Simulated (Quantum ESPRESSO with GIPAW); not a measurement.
# Strain and magnetic shielding in ZrO₂

ZrO₂ (space group P4₂/nmc, No. 137). Shieldings were computed by the GIPAW method with PBEsol in Quantum ESPRESSO, with the atoms relaxed in each cell. The cell was strained equally along all axes, from −2.0 to 2.0 %. Lines are parabolas through the points.

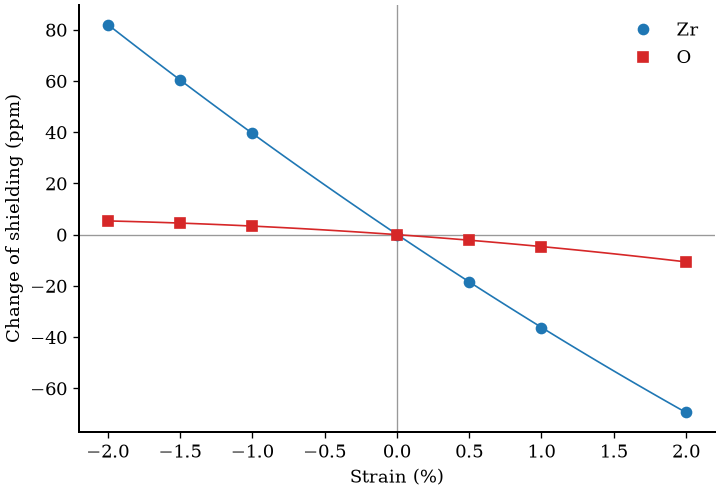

| strain (%) | mean bond at Zr (Å) | Zr (ppm) | O (ppm) |
| --- | --- | --- | --- |
| −2.0 | 2.176 | 1751.4 | −180.3 |
| −1.5 | 2.188 | 1730.0 | −181.2 |
| −1.0 | 2.200 | 1709.2 | −182.3 |
| 0.0 | 2.225 | 1669.5 | −185.7 |
| 0.5 | 2.237 | 1651.0 | −187.9 |
| 1.0 | 2.250 | 1633.2 | −190.4 |
| 2.0 | 2.275 | 1600.1 | −196.3 |

Zr moves more, by −37.9 ppm for 1 % of strain near zero. Its mean bond grows from 2.176 to 2.275 Å over the series, so a bond longer by 0.01 Å goes with −15.42 ppm of shielding. The shift changes the opposite way, as it counts down from a reference: δ = σ(reference) − σ. Zero strain is the given cell, which needn't be this functional's own rest cell. Pure ZrO₂ takes this form only at high temperature.

Wall times in the study that this comes from, which may hold more runs than are used here (PBEsol, ZrO2, 6 atoms, k-mesh 5×5×4, cutoff 55 Ry), all on 4 MPI ranks of Arm Neoverse V2, shared host:

| program | run | runs | wall time |
| --- | --- | --- | --- |
| Quantum ESPRESSO's pw.x | SCF | 7 | 34 to 48 s each |
| Quantum ESPRESSO's gipaw.x | NMR shieldings | 7 | 2.3 to 3.6 min each |

Each time is that of one step. Some steps read the files of earlier runs, which need not all be listed here.

[This study's Quantum ESPRESSO runs used a patched development version (8.0dev).]
